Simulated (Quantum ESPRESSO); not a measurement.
# Magnetism of KNiF₃ against volume

KNiF₃ in the cubic space group Pm3̄m; a = 4.000 Å. Three magnetic states were followed over a range of volumes, computed with PBE+U in Quantum ESPRESSO (a plane-wave cutoff of 544 eV and 6 × 6 × 6 k-points), with U = 6 eV on Ni d; the cell was scaled and nothing relaxed.

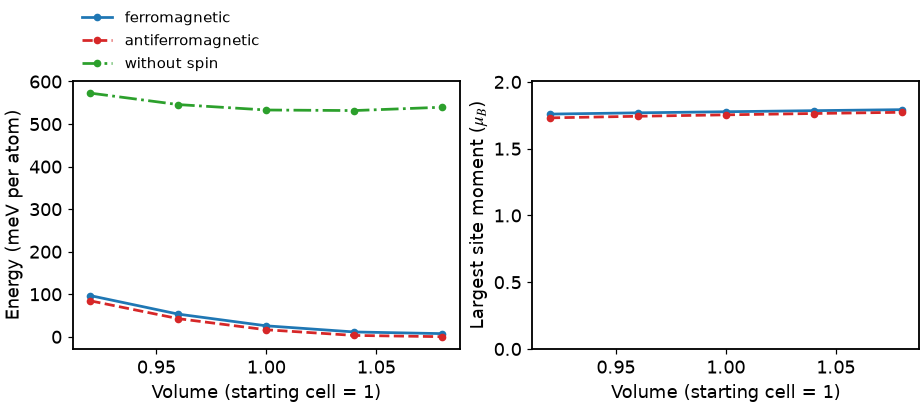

In the antiferromagnetic state 4 of 6 magnetic neighbours at 4.00 Å are antiparallel. Of the states tried, the antiferromagnetic one is lowest at every volume. Volume hardly changes the moment of the antiferromagnetic state: it stays between 1.73 and 1.77 μB. The measured Néel temperature is about 245 K (arXiv:2110.13026), though the pattern of that order isn't compared here.

Measured cost of this study's runs, whether or not they are used above (Quantum ESPRESSO's pw.x, SCF, KNiF3, cutoff 544.2 eV), all on 2 MPI ranks of Intel Xeon Platinum 8259CL at 2.50GHz (Skylake/Cascade Lake), shared host:

| level | atoms | k-mesh | runs | wall time |
| --- | --- | --- | --- | --- |
| PBE+U, spin-polarised | 5 | 6×6×6 | 5 | 30 to 33 s each |
| PBE+U, spin-polarised | 10 | 6×3×6 | 5 | 3.2 to 3.6 min each |
| PBE+U | 5 | 6×6×6 | 5 | 17 to 18 s each |

[This study's Quantum ESPRESSO runs used version 7.5.]
